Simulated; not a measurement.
# Neighbours in MgRh₂O₄, shell by shell

MgRh₂O₄, cubic, space group Fd3̄m (No. 227), a = 8.527 Å. The picture shows the structure after relaxing cell and atoms with PBEsol.

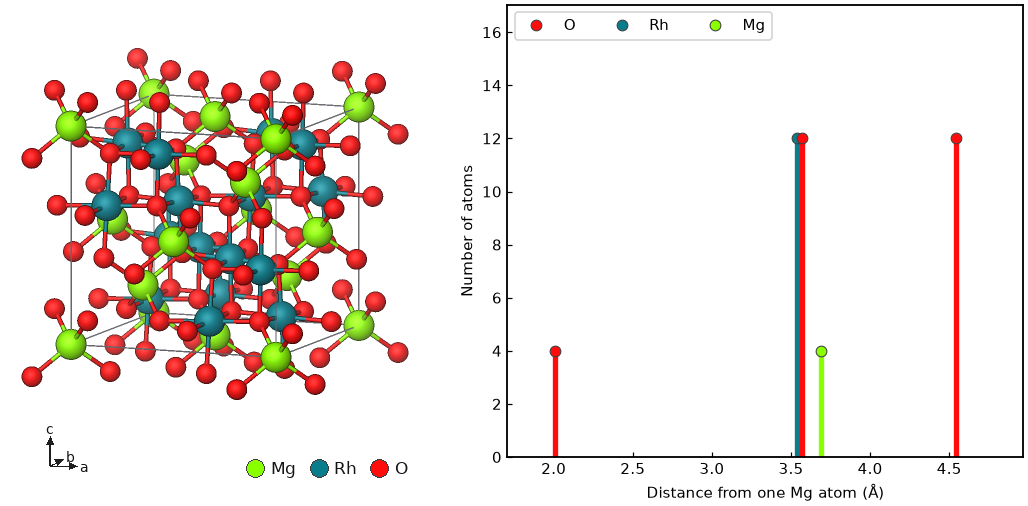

Counting outward from one Mg, the atoms come in shells: 4 O at 2.01 Å, 12 Rh at 3.53 Å, 12 O at 3.57 Å and 4 Mg at 3.69 Å. These are the distances at which a pair distribution function of the crystal peaks. The nearest other Mg atoms lie 3.69 Å away, 1.84 times as far as the first shell.

| distance (Å) | element | atoms |
| --- | --- | --- |
| 2.008 | O | 4 |
| 3.535 | Rh | 12 |
| 3.567 | O | 12 |
| 3.692 | Mg | 4 |
| 4.540 | O | 12 |

Whether MgRh₂O₄ takes this structure at room conditions isn't tested here.

The run (cell relaxation, PBEsol, MgRh2O4, 14 atoms, k-mesh 6×6×6, cutoff 420 eV) took 16 s on 4 threads of Arm Neoverse V2, shared host.
